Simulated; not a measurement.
# Phonon branches of CsBr

CsBr (space group Pm3̄m, No. 221), with a = 4.139 Å. The phonons were computed with LDA from force constants that density-functional perturbation theory gave on 4 × 4 × 4 wavevectors (a plane-wave cutoff of 420 eV and 8 × 8 × 8 k-points), at the computed lattice constants.

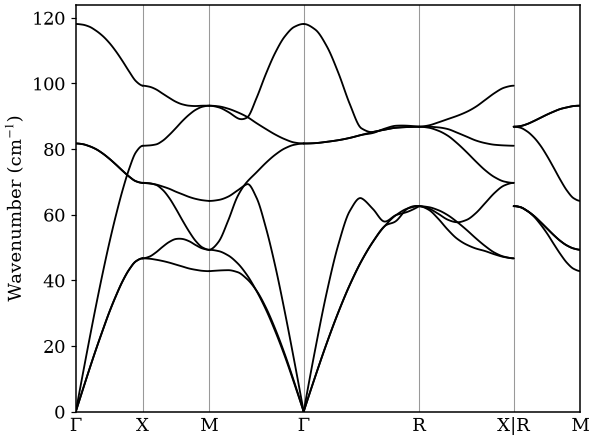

**How many atoms does the primitive cell hold, judging by the number of branches?** Two: there are 6 branches, three for each atom.

**What is the highest frequency on the path, in cm⁻¹ and in meV?** 118 cm⁻¹, which is 14.6 meV.

**Which of the acoustic branches coincide along a line from Γ?** Along Γ–X, for example, the two lowest branches coincide: they are the transverse acoustic pair, which reaches 46.7 cm⁻¹ at X.

**What do the slopes of the acoustic branches at Γ tell?** The slopes of the acoustic branches next to Γ give speeds of sound towards X of 1.6 km/s for the two transverse waves and 2.7 km/s for the longitudinal one.

Close to Γ the long-range electric field of the longitudinal optical vibrations matters: towards X the highest mode starts at 118 cm⁻¹, while without that field no zone-centre mode would lie above 81.7 cm⁻¹.

Run time: 7.5 min on 4 threads of Intel Xeon at 2.50GHz (Skylake/Cascade Lake), shared host (DFPT phonons, LDA, CsBr, 2 atoms, k-mesh 8×8×8, cutoff 420 eV, q-mesh 4×4×4).
